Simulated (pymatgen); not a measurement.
# Solving a cubic structure from its powder pattern

A compound of indium and arsenic in the ratio 1 : 1, with a density of 5.73 g/cm³, gives this powder pattern with Mo Kα radiation (0.7107 Å). What is its structure?

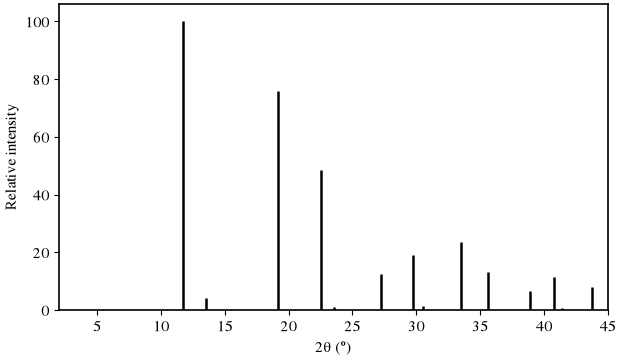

## Solution

1. With Mo Kα radiation (0.7107 Å) the first seven lines stand at 2θ = 11.71°, 13.52°, 19.17°, 22.52°, 23.54°, 27.24° and 29.74°. Their sin² θ stand to each other as 3, 4, 8, 11, 12, 16 and 19, sums of three squares. Only lines with all indices odd or all even occur, so the lattice is face-centred cubic, with a = 6.036 Å.
2. A formula unit weighs 189.7 g/mol. With the density of 5.73 g/cm³ the cell holds ρa³N_A/M = 4.00 of them, so four.
3. Four indium atoms on a face-centred lattice leave two likely places for the four arsenic atoms: halfway along the edges (rock salt) or at a quarter of the cell's diagonals (zinc blende). In rock salt the two kinds scatter in phase for (200) and in opposite phase for (111); in zinc blende it is (200) that they weaken. Counting electrons, (200) should have about 15 times the intensity of (111) in rock salt and 0.04 times in zinc blende. The pattern shows 0.04, so it is zinc blende.

InAs has the zinc blende structure, space group F4̄3m, a = 6.036 Å. Each atom has four neighbours of the other kind at √3a/4 = 2.61 Å. (The pattern is a simulation.)

Measured cost: 1.9 s on 1 thread of Arm Neoverse N1, shared host (pymatgen, X-ray powder pattern, InAs).
